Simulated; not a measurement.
# Elastic response of KH6C3NO5 (P2_1/c) (64 atoms): runs compared

Aim: relax KH6C3NO5 (P2_1/c) (64 atoms), then change its volume and shape to read moduli from the stress.

Computed with an electronic-structure code: Kohn-Sham DFT, LDA, PAW (set soft_2), plane waves.

## Step 1: The cell as built

The cell holds 64 atoms: 4 K, 24 H, 12 C, 4 N and 20 O. Cell: a = 7.457 Å, b = 13.002 Å, c = 6.816 Å, α = 90.0°, β = 105.4°, γ = 90.0°. It derives from KH6C3NO5 (P2_1/c), repeated 1×1×1. KH6C3NO5, space group P2_1/c, structure from the Crystallography Open Database, 1 x 1 x 1 conventional cells; every coordinate displaced by a Gaussian of 0.01 Å; bonds to H set to neutron lengths (C-H 1.089, N-H 1.015, O-H 0.983, B-H 1.19 Å) where the listed ones are shorter.

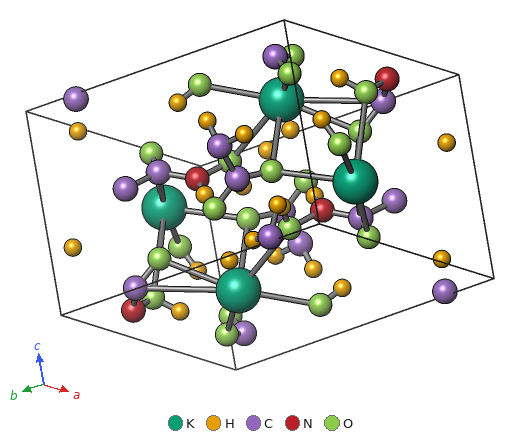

The cell as built. Bonds to atoms that aren't drawn are left out. Some periodic images of atoms are drawn too.

## Step 2: The reference run

The reference is a single point at the end of the relaxation.

Every strained cell starts from the geometry of this run, and its atoms are relaxed with the cell held.

Its input, with most atom lines left out:

```yaml
crystal:
  lattice:
    - [7.31163, -0.00022, -0.01876]
    - [-0.00039, 12.54974, -5.0e-05]
    - [-1.7924, 3.0e-05, 6.34244]
  atoms:
    - { symbol: K, position: [0.49157, 0.63571, 0.09669] }
    - { symbol: K, position: [0.50816, 0.13568, 0.40335] }
    - { symbol: K, position: [0.5081, 0.36456, 0.90333] }
    - { symbol: K, position: [0.49157, 0.86459, 0.59668] }
    - { symbol: H, position: [0.96735, 0.72951, 0.94178] }
    - { symbol: H, position: [0.03227, 0.22962, 0.55852] }
    - { symbol: H, position: [0.03241, 0.27083, 0.05802] }
    [... atom lines 8 to 64 left out ...]
kpoints:
  mp_grid: { grid: [2, 1, 2] }
hamiltonian:
  xc: lda
scf:
  occupations: { method: fixed }
output:
  forces: true
  stress: true
  populations: intrinsic
  dos:
    method: { smearing: { sigma: 0.08 } }
    de: 0.1
    projected: { site_lists: { C: [C], H: [H], K: [K], "N": ["N"], O: [O] } }
  eigenvalues: true
  write_density: true
  write_potential: true
  volumetric_format: npy
  elf: true
```

* free energy per atom: -341.8807 eV/atom
* r.m.s. force component: 0.00507 eV/Å
* pressure: 0.005386 GPa

Filled and empty levels are parted by 4.12 eV on the run's k-points; the mesh holds the band edges only if they fold onto it, so the gap at this level can be narrower or closed, while local or semilocal functionals tend to narrow gaps against experiment.

## Step 3: The runs

Each row is one run, on 4 threads of Arm Neoverse V2, shared host. The free energy is the program's total, comparable only between runs with the same functional, potentials and atoms.

```csv
run,atoms,outcome,"ionic steps, all passes",free energy (eV),time,host memory (GiB)
Single point at the start,64,converged,-,-21879.215,6.9 s,2.1
Cell and atoms relaxed,64,converged,17,-21880.362,1.7 min,2.1
Single point at the relaxed geometry,64,converged,-,-21880.362,14 s,2.0
Volume -3 %,64,converged,6,-21880.308,45 s,2.0
Volume +3 %,64,converged,6,-21880.315,47 s,2.1
Volume -6 %,64,converged,6,-21880.130,49 s,2.0
Volume +6 %,64,converged,6,-21880.181,50 s,2.2
Volume -10 %,64,converged,6,-21879.632,49 s,1.9
Stretched by 1 % along x,64,converged,6,-21880.345,48 s,2.1
Compressed by 1 % along x,64,converged,6,-21880.344,46 s,2.1
Sheared by 2 % in xy,64,converged,5,-21880.351,41 s,2.1
```

In some runs the program notes that the SCF threshold is loose for the stress.

## Step 4: Pressure against volume

Atoms are relaxed at each volume, in the scaled cell.

```
volume change (%)  volume (Å³/atom)  energy change (meV/atom)  pressure (GPa)  largest move on relaxing (Å)  bonds  gap (eV)
              -10             8.178                     11.40            4.58                          0.16     84                3.93
               -6             8.542                      3.64            2.36                          0.10     84                4.01
               -3             8.814                      0.84            1.03                          0.05     84                4.06
               +0             9.087                      0.00            0.01                             -     84                4.12
               +3             9.359                      0.74           -0.86                          0.05     84                4.16
               +6             9.632                      2.83           -1.55                          0.10     84                4.20
```

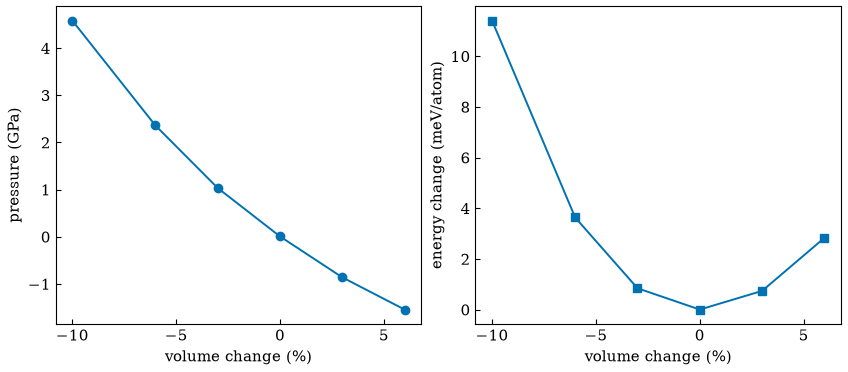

Pressure and energy against volume.

## Step 5: Uniaxial strain and shear

Stress (GPa, compression positive) less that of the relaxed cell, atoms relaxed:

```csv
strain,xx,yy,zz,xy,energy change (meV/atom)
stretched by 1 % along x,-0.839,-0.218,-0.195,0.000,0.28
compressed by 1 % along x,0.841,0.208,0.152,0.000,0.28
sheared by 2 % in xy,0.000,-0.019,-0.018,-0.216,0.18
```

## Step 6: What came out

The bulk modulus, from the slope of pressure against ln V over the three points nearest the relaxed volume, is 31.6 GPa; a quadratic over all points gives a pressure derivative of about 6.8. The gap goes from 3.93 eV at the smallest volume to 4.20 eV at the largest, +1.6 eV per unit of ln V by a straight line, on the run's k-points. In the Cartesian axes of the cell, finite differences give C11 = 84.0, C12 = 21.3, C13 = 17.3 and C66 = 10.8 GPa (the shear of 2 % is the engineering strain, εxy = 0.01).

Caveats: Strains are finite and relaxations stop at the force tolerance of the input, which can leave moduli too stiff; they are those of a static cell at zero temperature. Volumes are changed with the cell's shape held, so in an anisotropic solid the modulus lies over the one under free hydrostatic load. The program notes that the SCF threshold of the relaxations is loose for the stress. The reference functional has no dispersion term, which matters for the binding between molecules or layers, where LDA binds through overlap of densities alone.

The DFT runs together took 8.3 min of wall time.

[Logs are printed without paths, hosts, clocks, repeated set-up lines and the standing remarks that a program may print on its own settings, such as how far it seeks lower states.]

[Hosts, paths, dates, database ids (printed as entryN), source tags and the programs' standing remarks are cut or masked in the printed files.]
